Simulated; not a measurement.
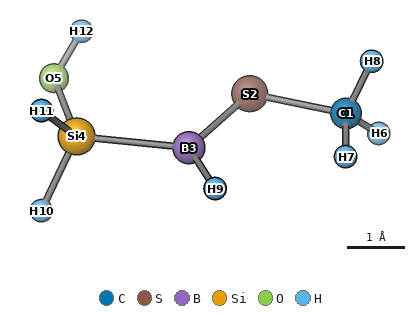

Figure 1. The starting structure (ball-and-stick view, seen at a tilt; atoms are numbered from 1 in the order of the input).

**Molecular dynamics, with input and output: CH7BOSSi (part 1 of 2)**

System: CH7BOSSi, SMILES CSB[SiH2]O.
Method: RKS r2SCAN/6-31G*.

The geometry comes from this level: PBE0-D4/def2-TZVP. Figures and captions count atoms from 1; the log counts them from 0 in places.

**Input file**
```yaml
crystal:
  periodic: [false, false, false]
  atoms:
    - {symbol: C, position_ang: [-1.611976, -0.160891, 2.015500]}
    - {symbol: S, position_ang: [-0.730456, 0.646913, 0.656756]}
    - {symbol: B, position_ang: [0.349881, -0.536327, -0.040958]}
    - {symbol: Si, position_ang: [1.446789, 0.026648, -1.625836]}
    - {symbol: O, position_ang: [1.240090, 1.610998, -2.061835]}
    - {symbol: H, position_ang: [-1.450502, 0.411720, 2.928522]}
    - {symbol: H, position_ang: [-1.242280, -1.176305, 2.141232]}
    - {symbol: H, position_ang: [-2.677728, -0.176682, 1.788595]}
    - {symbol: H, position_ang: [0.395095, -1.639519, 0.420566]}
    - {symbol: H, position_ang: [2.900129, -0.119301, -1.347551]}
    - {symbol: H, position_ang: [1.116234, -0.885805, -2.763959]}
    - {symbol: H, position_ang: [0.341725, 1.943351, -2.077131]}
basis:
  gaussian: {orbitals: "6-31G*"}
hamiltonian: {xc: {name: r2SCAN}}
md: {timestep: 0.5 fs, n_steps: 30, ensemble: nvt_langevin, temperature: 1000, initial_velocities: maxwell_boltzmann, friction: 0.01, seed: 572}
```

Run as:
```bash
dft run in.yaml --threads 4 --pin off --events-out ev --progress --plain --max-ram 10444MiB
```

**What the program printed**
```
Functional definition: r2SCAN
  name "r2SCAN"
  cite "Furness, Kaplan, Ning, Perdew & Sun, J. Phys. Chem. Lett. 11, 8208 (2020) doi:10.1021/acs.jpclett.0c02405"
  cite "Furness, Kaplan, Ning, Perdew & Sun, J. Phys. Chem. Lett. 11, 9248 (2020) doi:10.1021/acs.jpclett.0c03077"
  parent r2scan
  parameter k0 = 0.174
  parameter k1 = 0.065
  parameter a1 = 4.9479
  exchange = r2scan_x(k0 = k0, k1 = k1, a1 = a1)
  correlation = r2scan_c
1175 factors; their error is unknown
mean field evaluation 1: about -22576.5714 eV, gradient 6.1e1 eV
mean field evaluation 2: about -22562.2810 eV, gradient 1.0e2 eV
mean field evaluation 4: about -22583.8613 eV, gradient 6.2e0 eV
mean field evaluation 8: about -22583.9642 eV, gradient 2.0e-1 eV
mean field evaluation 16: about -22583.8725 eV, gradient 1.5e-4 eV
mean field -22583.87254319 eV, -829.9420080635 hartree, gradient 5.8e-5 eV, S^2 0.000000; 0 other end points of the search recorded, 0 dependent functions left out
the calculation of the forces begins
reference -22583.87255334 eV, -829.9420084367 hartree; 28, 28 occupied and 69, 69 virtual orbitals, 1175 factors
md step     0: t =     0.00 fs  T =   916.7 K  F+E_penalty+E_count = -22583.87254319 eV  E_kin = 1.421860 eV  (29 SCF iters)
these checks for a lower state are left out or cut short: starts, cluster_reference, orbital_swaps, neighbouring_geometries, increment
1175 factors; their error is unknown
mean field -22583.84676467 eV, -829.9410607205 hartree, gradient 1.1e-5 eV, S^2 0.000000; 0 other end points of the search recorded, 0 dependent functions left out
the calculation of the forces begins
reference -22583.84677483 eV, -829.9410610940 hartree; 28, 28 occupied and 69, 69 virtual orbitals, 1175 factors
md step     1: t =     0.50 fs  T =   861.2 K  F+E_penalty+E_count = -22583.84676467 eV  E_kin = 1.335849 eV  (32 SCF iters)
[... from here on the SCF iterations and repeated set-up lines of each step are left out, up to the last step ...]
md step     2: t =     1.00 fs  T =   750.1 K  F+E_penalty+E_count = -22583.78243618 eV  E_kin = 1.163534 eV  (32 SCF iters)
md step     3: t =     1.50 fs  T =   716.6 K  F+E_penalty+E_count = -22583.69417603 eV  E_kin = 1.111456 eV  (32 SCF iters)
md step     4: t =     2.00 fs  T =   657.5 K  F+E_penalty+E_count = -22583.59402062 eV  E_kin = 1.019826 eV  (33 SCF iters)
md step     5: t =     2.50 fs  T =   575.5 K  F+E_penalty+E_count = -22583.50074571 eV  E_kin = 0.892659 eV  (33 SCF iters)
md step     6: t =     3.00 fs  T =   553.6 K  F+E_penalty+E_count = -22583.43038018 eV  E_kin = 0.858689 eV  (33 SCF iters)
md step     7: t =     3.50 fs  T =   510.6 K  F+E_penalty+E_count = -22583.38625101 eV  E_kin = 0.791942 eV  (32 SCF iters)
md step     8: t =     4.00 fs  T =   487.1 K  F+E_penalty+E_count = -22583.36235090 eV  E_kin = 0.755595 eV  (33 SCF iters)
md step     9: t =     4.50 fs  T =   520.2 K  F+E_penalty+E_count = -22583.34926472 eV  E_kin = 0.806877 eV  (33 SCF iters)
md step    10: t =     5.00 fs  T =   562.7 K  F+E_penalty+E_count = -22583.34298741 eV  E_kin = 0.872811 eV  (32 SCF iters)
md step    11: t =     5.50 fs  T =   557.4 K  F+E_penalty+E_count = -22583.33168001 eV  E_kin = 0.864580 eV  (33 SCF iters)
md step    12: t =     6.00 fs  T =   540.4 K  F+E_penalty+E_count = -22583.30749236 eV  E_kin = 0.838230 eV  (33 SCF iters)
md step    13: t =     6.50 fs  T =   525.8 K  F+E_penalty+E_count = -22583.26549504 eV  E_kin = 0.815633 eV  (33 SCF iters)
md step    14: t =     7.00 fs  T =   540.2 K  F+E_penalty+E_count = -22583.20964446 eV  E_kin = 0.837986 eV  (32 SCF iters)
md step    15: t =     7.50 fs  T =   517.0 K  F+E_penalty+E_count = -22583.15492332 eV  E_kin = 0.801932 eV  (33 SCF iters)
md step    16: t =     8.00 fs  T =   496.0 K  F+E_penalty+E_count = -22583.11981364 eV  E_kin = 0.769327 eV  (33 SCF iters)
md step    17: t =     8.50 fs  T =   526.9 K  F+E_penalty+E_count = -22583.12249181 eV  E_kin = 0.817276 eV  (31 SCF iters)
md step    18: t =     9.00 fs  T =   569.8 K  F+E_penalty+E_count = -22583.16779375 eV  E_kin = 0.883825 eV  (33 SCF iters)
md step    19: t =     9.50 fs  T =   654.2 K  F+E_penalty+E_count = -22583.24597752 eV  E_kin = 1.014715 eV  (31 SCF iters)
md step    20: t =    10.00 fs  T =   703.7 K  F+E_penalty+E_count = -22583.33732225 eV  E_kin = 1.091592 eV  (32 SCF iters)
md step    21: t =    10.50 fs  T =   807.9 K  F+E_penalty+E_count = -22583.41141745 eV  E_kin = 1.253210 eV  (32 SCF iters)
md step    22: t =    11.00 fs  T =   891.6 K  F+E_penalty+E_count = -22583.44292516 eV  E_kin = 1.382977 eV  (32 SCF iters)
md step    23: t =    11.50 fs  T =   882.4 K  F+E_penalty+E_count = -22583.42310475 eV  E_kin = 1.368666 eV  (32 SCF iters)
md step    24: t =    12.00 fs  T =   835.3 K  F+E_penalty+E_count = -22583.36120931 eV  E_kin = 1.295579 eV  (31 SCF iters)
md step    25: t =    12.50 fs  T =   819.5 K  F+E_penalty+E_count = -22583.28279091 eV  E_kin = 1.271211 eV  (32 SCF iters)
md step    26: t =    13.00 fs  T =   786.2 K  F+E_penalty+E_count = -22583.21369887 eV  E_kin = 1.219568 eV  (32 SCF iters)
md step    27: t =    13.50 fs  T =   827.7 K  F+E_penalty+E_count = -22583.16763992 eV  E_kin = 1.283786 eV  (31 SCF iters)
md step    28: t =    14.00 fs  T =   842.7 K  F+E_penalty+E_count = -22583.15500745 eV  E_kin = 1.307062 eV  (32 SCF iters)
md step    29: t =    14.50 fs  T =   884.1 K  F+E_penalty+E_count = -22583.17426380 eV  E_kin = 1.371345 eV  (32 SCF iters)
these checks for a lower state are left out or cut short: starts, cluster_reference, orbital_swaps, neighbouring_geometries, increment
1175 factors; their error is unknown
mean field -22583.21224729 eV, -829.9177426368 hartree, gradient 1.2e-5 eV, S^2 0.000000; 0 other end points of the search recorded, 0 dependent functions left out
the calculation of the forces begins
reference -22583.21225773 eV, -829.9177430207 hartree; 28, 28 occupied and 69, 69 virtual orbitals, 1175 factors
1175 factors; their error is unknown
mean field evaluation 256: about -22583.2898 eV, gradient 2.2e0 eV
mean field -22583.21224729 eV, -829.9177426368 hartree, gradient 1.4e-5 eV, S^2 0.000000; 1 other end points of the search recorded, 0 dependent functions left out
the calculation of the forces begins
reference -22583.21225773 eV, -829.9177430207 hartree; 28, 28 occupied and 69, 69 virtual orbitals, 1175 factors
md step    30: t =    15.00 fs  T =   940.4 K  F+E_penalty+E_count = -22583.21224729 eV  E_kin = 1.458658 eV  (30 SCF iters)
```

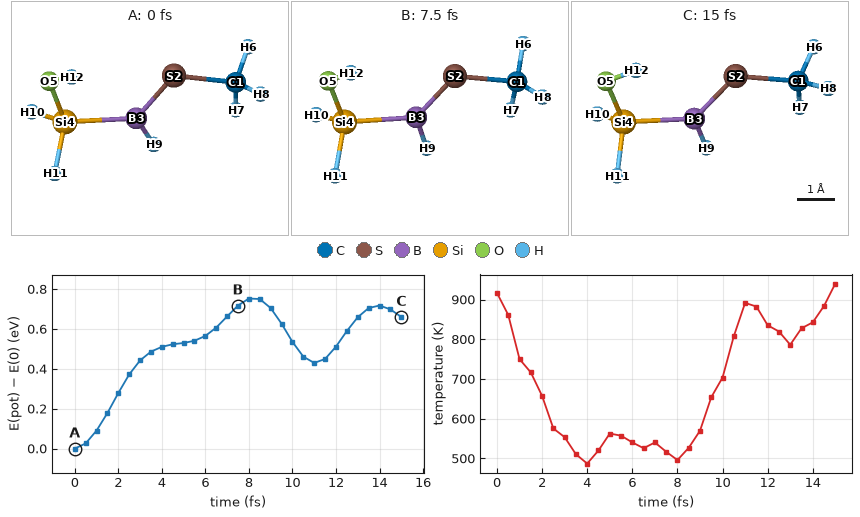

Figure 2. Frames of the molecular dynamics (ball-and-stick, seen at a tilt) above the curves, on which the letters mark them. The trajectory kept here has 31 frames over 15 fs. The temperature starts at 917 K, ranges from 487 to 940 K and averages 749 K over the second half. The potential energy ends 0.660 eV above its first value. After an unweighted best fit of the last frame on the first, the root-mean-square displacement is 0.16 Å, and H9 has moved furthest (0.28 Å).

```
Total energy: -22583.21225773 eV, -829.9177430207 hartree
Atom 0 at    -1.583031    -0.191641     2.097992 Å, force    -0.791599    -2.747923     2.119581 eV/Å
Atom 1 at    -0.717449     0.542796     0.729246 Å, force     0.124237     0.909847    -0.968539 eV/Å
Atom 2 at     0.488200    -0.501207    -0.047122 Å, force    -0.658660     0.391081     0.254054 eV/Å
Atom 3 at     1.468164     0.093231    -1.675309 Å, force    -0.384270     0.735701    -0.007150 eV/Å
Atom 4 at     1.071315     1.665660    -2.261769 Å, force     0.140794    -1.300193     0.509303 eV/Å
Atom 5 at    -1.522684     0.386149     3.021078 Å, force     0.645296     0.665988    -0.054652 eV/Å
Atom 6 at    -1.018219    -1.200731     2.404955 Å, force    -1.789270     1.746458    -0.861891 eV/Å
Atom 7 at    -2.757160    -0.247191     2.029968 Å, force     2.232607    -0.509838    -0.725463 eV/Å
Atom 8 at     0.734644    -1.593029     0.317129 Å, force     0.004141    -0.547653     0.373180 eV/Å
Atom 9 at     2.884434    -0.034939    -1.257357 Å, force     0.296374     0.299349    -0.208958 eV/Å
Atom 10 at     1.237208    -1.043211    -2.624516 Å, force    -0.024056     0.259674    -0.262569 eV/Å
Atom 11 at     0.206505     1.905327    -1.881926 Å, force     0.204406     0.097508    -0.166894 eV/Å
Dipole moment:    -0.435743    -0.217121     0.532496 e Å
```

**Trajectory as extended XYZ (Å, eV, eV/Å), 31 frames, from step=0 to step=30**
```
12
Properties=species:S:1:pos:R:3:forces:R:3 step=0 time_fs=0.0 energy=-22583.87254 temperature=916.7
C    -1.6120   -0.1609    2.0155   -0.1293  -0.0757   0.1793
S    -0.7305    0.6469    0.6568   -0.0021   0.4592  -0.2019
B     0.3499   -0.5363   -0.0410    0.2310  -0.2190  -0.1561
Si    1.4468    0.0266   -1.6258    0.0015  -0.3125   0.0639
O     1.2401    1.6110   -2.0618    0.3679   0.3848  -0.0828
H    -1.4505    0.4117    2.9285    0.0050   0.0494   0.1373
H    -1.2423   -1.1763    2.1412    0.0227  -0.1489   0.0537
H    -2.6777   -0.1767    1.7886   -0.1452  -0.0212  -0.0029
H     0.3951   -1.6395    0.4206   -0.0023  -0.0869   0.0455
H     2.9001   -0.1193   -1.3476    0.0487  -0.0249   0.0084
H     1.1162   -0.8858   -2.7640    0.0008  -0.1106  -0.0415
H     0.3417    1.9434   -2.0771   -0.3988   0.1065  -0.0029
12
Properties=species:S:1:pos:R:3:forces:R:3 step=1 time_fs=0.5 energy=-22583.84676 temperature=861.2
C    -1.6095   -0.1574    2.0193   -0.4197  -1.1345  -0.3668
S    -0.7302    0.6426    0.6595   -0.0509   0.6220  -0.2986
B     0.3516   -0.5314   -0.0390    0.3070  -0.1077  -0.3304
Si    1.4479    0.0270   -1.6260   -0.0284  -0.0878   0.0718
O     1.2325    1.6141   -2.0682    0.5449   0.2039  -0.0632
H    -1.4316    0.4164    2.9135   -0.0425   0.1829   0.5463
H    -1.2269   -1.1936    2.1213   -0.1950   0.5150   0.1414
H    -2.6910   -0.2046    1.7856    0.4120   0.1382   0.1781
H     0.4092   -1.6326    0.4004   -0.0227  -0.2999   0.1817
H     2.9040   -0.1187   -1.3441   -0.0087  -0.0036  -0.0122
H     1.1180   -0.8875   -2.7601    0.0009  -0.1332  -0.0623
H     0.3391    1.9541   -2.0782   -0.4969   0.1047   0.0142
12
Properties=species:S:1:pos:R:3:forces:R:3 step=2 time_fs=1.0 energy=-22583.78244 temperature=750.1
C    -1.6072   -0.1541    2.0224   -0.6508  -2.0405  -0.8243
S    -0.7297    0.6384    0.6621   -0.1051   0.7847  -0.3956
B     0.3530   -0.5269   -0.0369    0.3926  -0.0300  -0.4877
Si    1.4491    0.0275   -1.6263   -0.0759   0.0952   0.0637
O     1.2254    1.6168   -2.0744    0.6131   0.0856  -0.0492
H    -1.4135    0.4215    2.9014   -0.0849   0.2691   0.8659
H    -1.2115   -1.2095    2.1001   -0.3867   1.0657   0.2603
H    -2.7031   -0.2310    1.7841    0.8791   0.3044   0.3314
H     0.4251   -1.6268    0.3829   -0.0441  -0.4756   0.2937
H     2.9074   -0.1199   -1.3405   -0.0592   0.0200  -0.0322
H     1.1193   -0.8891   -2.7583    0.0065  -0.1394  -0.0598
H     0.3352    1.9656   -2.0796   -0.4846   0.0607   0.0338
12
Properties=species:S:1:pos:R:3:forces:R:3 step=3 time_fs=1.5 energy=-22583.69418 temperature=716.6
C    -1.6055   -0.1516    2.0249   -0.8123  -2.7691  -1.1800
S    -0.7292    0.6341    0.6648   -0.1605   0.9454  -0.4940
B     0.3545   -0.5226   -0.0351    0.4725   0.0301  -0.6272
Si    1.4503    0.0283   -1.6269   -0.1182   0.2335   0.0497
O     1.2186    1.6195   -2.0802    0.6175   0.0083  -0.0403
H    -1.3965    0.4275    2.8914   -0.1315   0.3045   1.0935
H    -1.1968   -1.2230    2.0793   -0.5461   1.4932   0.3973
H    -2.7136   -0.2565    1.7832    1.2500   0.4690   0.4565
H     0.4409   -1.6214    0.3674   -0.0606  -0.6296   0.3872
H     2.9109   -0.1232   -1.3364   -0.1172   0.0502  -0.0552
H     1.1210   -0.8919   -2.7576    0.0150  -0.1270  -0.0407
H     0.3304    1.9772   -2.0818   -0.4085  -0.0086   0.0533
12
Properties=species:S:1:pos:R:3:forces:R:3 step=4 time_fs=2.0 energy=-22583.59402 temperature=657.5
C    -1.6045   -0.1495    2.0272   -0.9216  -3.3234  -1.4610
S    -0.7285    0.6299    0.6676   -0.2131   1.0907  -0.5964
B     0.3564   -0.5187   -0.0336    0.5393   0.1025  -0.7523
Si    1.4516    0.0297   -1.6277   -0.1336   0.3489   0.0475
O     1.2118    1.6228   -2.0859    0.6579  -0.0861  -0.0310
H    -1.3797    0.4347    2.8818   -0.1873   0.3098   1.2644
H    -1.1845   -1.2328    2.0609   -0.6595   1.7896   0.5350
H    -2.7221   -0.2806    1.7825    1.5343   0.6308   0.5609
H     0.4568   -1.6154    0.3540   -0.0710  -0.7845   0.4706
H     2.9154   -0.1281   -1.3306   -0.1981   0.0892  -0.0852
H     1.1240   -0.8957   -2.7563    0.0225  -0.1077  -0.0235
H     0.3254    1.9871   -2.0858   -0.3697  -0.0597   0.0709
12
Properties=species:S:1:pos:R:3:forces:R:3 step=5 time_fs=2.5 energy=-22583.50075 temperature=575.5
C    -1.6041   -0.1479    2.0297   -0.9521  -3.6639  -1.6320
S    -0.7277    0.6258    0.6704   -0.2695   1.2270  -0.6927
B     0.3581   -0.5151   -0.0323    0.6113   0.1204  -0.8530
Si    1.4530    0.0314   -1.6287   -0.1432   0.4434   0.0614
O     1.2053    1.6261   -2.0915    0.7605  -0.2014  -0.0241
H    -1.3630    0.4435    2.8740   -0.2597   0.2656   1.3470
H    -1.1734   -1.2372    2.0451   -0.7331   1.9494   0.6681
H    -2.7277   -0.3019    1.7828    1.7189   0.7731   0.6421
H     0.4729   -1.6113    0.3424   -0.0829  -0.8784   0.5259
H     2.9200   -0.1333   -1.3240   -0.2802   0.1298  -0.1173
H     1.1273   -0.9003   -2.7540    0.0289  -0.0872  -0.0123
H     0.3215    1.9952   -2.0904   -0.3989  -0.0778   0.0868
12
Properties=species:S:1:pos:R:3:forces:R:3 step=6 time_fs=3.0 energy=-22583.43038 temperature=553.6
C    -1.6040   -0.1472    2.0322   -0.8942  -3.7693  -1.6439
S    -0.7268    0.6218    0.6732   -0.3293   1.3570  -0.7816
B     0.3596   -0.5113   -0.0310    0.6977   0.0073  -0.9090
Si    1.4544    0.0332   -1.6298   -0.1816   0.5220   0.0765
O     1.1989    1.6290   -2.0972    0.8803  -0.3152  -0.0211
H    -1.3463    0.4538    2.8685   -0.3618   0.1459   1.3059
H    -1.1634   -1.2359    2.0320   -0.7672   1.9819   0.7878
H    -2.7296   -0.3204    1.7844    1.8056   0.8909   0.6969
H     0.4889   -1.6116    0.3322   -0.1063  -0.8394   0.5329
H     2.9228   -0.1385   -1.3174   -0.3314   0.1676  -0.1452
H     1.1300   -0.9057   -2.7510    0.0363  -0.0634  -0.0014
H     0.3183    2.0030   -2.0947   -0.4480  -0.0853   0.1024
12
Properties=species:S:1:pos:R:3:forces:R:3 step=7 time_fs=3.5 energy=-22583.38625 temperature=510.6
C    -1.6041   -0.1473    2.0341   -0.7643  -3.6951  -1.5161
S    -0.7260    0.6178    0.6759   -0.3864   1.4757  -0.8629
B     0.3617   -0.5075   -0.0299    0.7837  -0.1923  -0.9285
Si    1.4561    0.0349   -1.6306   -0.2591   0.5800   0.0643
O     1.1925    1.6317   -2.1030    0.8748  -0.3704  -0.0184
H    -1.3313    0.4643    2.8655   -0.4822  -0.0277   1.1705
H    -1.1560   -1.2304    2.0222   -0.7543   1.9145   0.8874
H    -2.7276   -0.3376    1.7878    1.7933   0.9902   0.7158
H     0.5048   -1.6151    0.3231   -0.1389  -0.7094   0.5096
H     2.9233   -0.1452   -1.3112   -0.3424   0.2059  -0.1653
H     1.1328   -0.9126   -2.7483    0.0454  -0.0238   0.0255
H     0.3125    2.0111   -2.0982   -0.3696  -0.1477   0.1181
12
Properties=species:S:1:pos:R:3:forces:R:3 step=8 time_fs=4.0 energy=-22583.36235 temperature=487.1
C    -1.6041   -0.1476    2.0356   -0.6057  -3.4640  -1.3126
S    -0.7250    0.6137    0.6782   -0.4417   1.5972  -0.9339
B     0.3643   -0.5040   -0.0287    0.8695  -0.4142  -0.9356
Si    1.4579    0.0365   -1.6311   -0.3575   0.6298   0.0291
O     1.1863    1.6346   -2.1085    0.7651  -0.3835  -0.0117
H    -1.3191    0.4739    2.8656   -0.6050  -0.2286   0.9774
H    -1.1520   -1.2202    2.0130   -0.6872   1.7351   0.9809
H    -2.7224   -0.3522    1.7920    1.7003   1.0693   0.7092
H     0.5214   -1.6194    0.3152   -0.1755  -0.5562   0.4799
H     2.9221   -0.1512   -1.3057   -0.3243   0.2400  -0.1767
H     1.1368   -0.9204   -2.7461    0.0538   0.0257   0.0631
H     0.3039    2.0176   -2.1010   -0.1919  -0.2506   0.1310
12
Properties=species:S:1:pos:R:3:forces:R:3 step=9 time_fs=4.5 energy=-22583.34927 temperature=520.2
C    -1.6043   -0.1479    2.0370   -0.4048  -3.0618  -1.0362
S    -0.7242    0.6096    0.6804   -0.4954   1.7219  -1.0053
B     0.3669   -0.5008   -0.0274    0.9519  -0.6319  -0.9404
Si    1.4594    0.0381   -1.6316   -0.4570   0.6733  -0.0147
O     1.1802    1.6377   -2.1139    0.7030  -0.4240  -0.0026
H    -1.3072    0.4836    2.8681   -0.7385  -0.4604   0.7340
H    -1.1507   -1.2051    2.0040   -0.5599   1.4300   1.0719
H    -2.7138   -0.3644    1.7976    1.5169   1.1293   0.6786
H     0.5386   -1.6234    0.3083   -0.2139  -0.4049   0.4513
H     2.9199   -0.1554   -1.2993   -0.2918   0.2688  -0.1843
H     1.1428   -0.9289   -2.7445    0.0604   0.0824   0.1068
H     0.2954    2.0217   -2.1030   -0.0710  -0.3229   0.1408
12
Properties=species:S:1:pos:R:3:forces:R:3 step=10 time_fs=5.0 energy=-22583.34299 temperature=562.7
C    -1.6045   -0.1487    2.0384   -0.1174  -2.4687  -0.6742
S    -0.7236    0.6058    0.6828   -0.5390   1.8362  -1.0819
B     0.3698   -0.4977   -0.0263    1.0195  -0.8357  -0.9376
Si    1.4609    0.0399   -1.6323   -0.5862   0.6961  -0.0753
O     1.1738    1.6405   -2.1196    0.7010  -0.4878   0.0058
H    -1.2963    0.4932    2.8727   -0.8751  -0.7137   0.4539
H    -1.1511   -1.1857    1.9961   -0.3631   0.9859   1.1524
H    -2.6999   -0.3750    1.8062    1.1835   1.1580   0.6053
H     0.5553   -1.6276    0.3020   -0.2526  -0.2534   0.4228
H     2.9153   -0.1583   -1.2929   -0.2228   0.2923  -0.1842
H     1.1499   -0.9387   -2.7436    0.0682   0.1535   0.1636
H     0.2878    2.0247   -2.1043   -0.0160  -0.3628   0.1495
```

The run behind this (12 atoms in its input) took 57 s (wall time) on 4 threads of Arm Neoverse V2. The host was shared, so the time is rough. The program was a development build.
